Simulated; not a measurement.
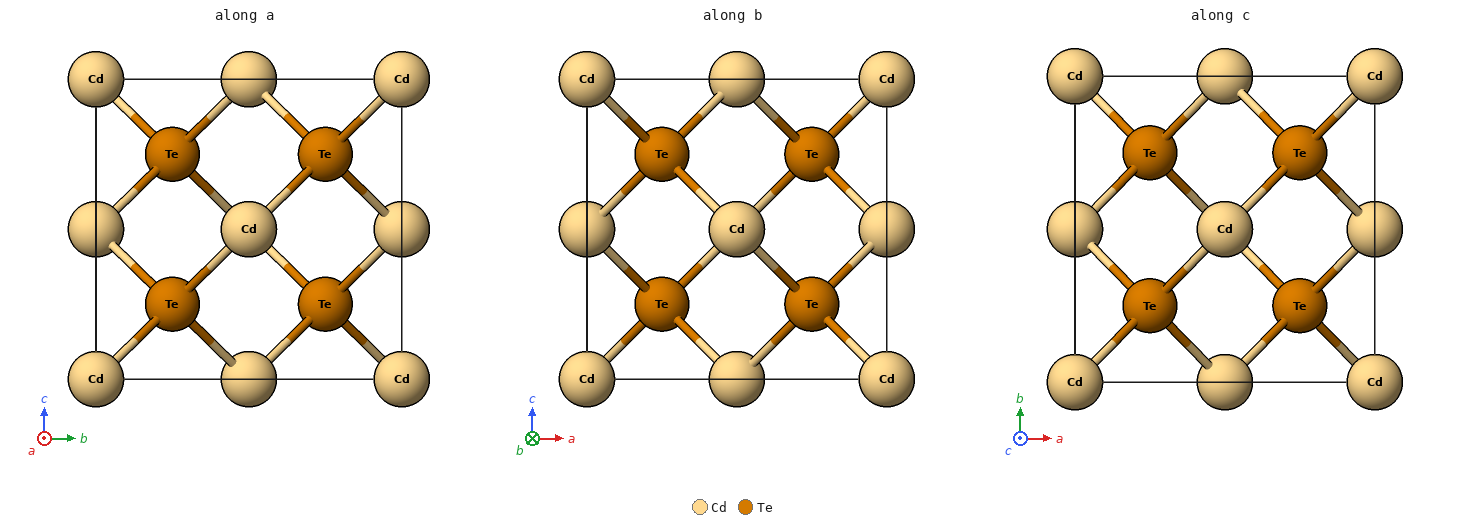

This ball-and-stick model is shown along the a axis, along the b axis and along the c axis. The drawn cell (a repeat of the simulation cell) is outlined; an atom on or near a face, edge or corner is repeated at each equivalent position.

Cell dimensions are a = 6.280 Å, b = 6.406 Å, c = 6.280 Å, α = 90.00°, β = 90.00°, γ = 90.00°.

The composition is CdTe.

> What lies around Te?

Each Te has four Cd in a tetrahedral arrangement at about 2.7 Å.

> How do the bonded atoms link up through the crystal?

The bonds build a three-dimensional framework.

> Name the symmetric structure of which this is a distorted version.

Strictly the space group is I-4m2 (No. 119, within 0.01 Å). It is a distorted form of a face-centred cubic structure, space group F-43m (No. 216) within 0.25 Å: zinc blende (sphalerite type).

Its origin is a structure as deposited in the Crystallography Open Database. The cell was then strained or its atoms displaced on purpose. The atoms were relaxed in a fixed cell with DFT, PBE, plane-wave PAW, scalar-relativistic, frozen cores.

At this level of theory the cell isn't at rest (compressed, at 7 GPa), so its distances can differ from those at equilibrium, the more so the softer the solid.

Timing: the run behind this (2 atoms in its input) took 55 s of wall time on one thread of Intel Xeon at 2.5 GHz (Skylake/Cascade Lake), with a peak memory of 0.57 GiB. Launch command: `dft run input.yaml --threads 1 --pin off --max-ram 3072MiB --backend cpu --events-out ev --progress --plain --runs-dir out`. The host was shared, so the time is rough. The program was a development build.
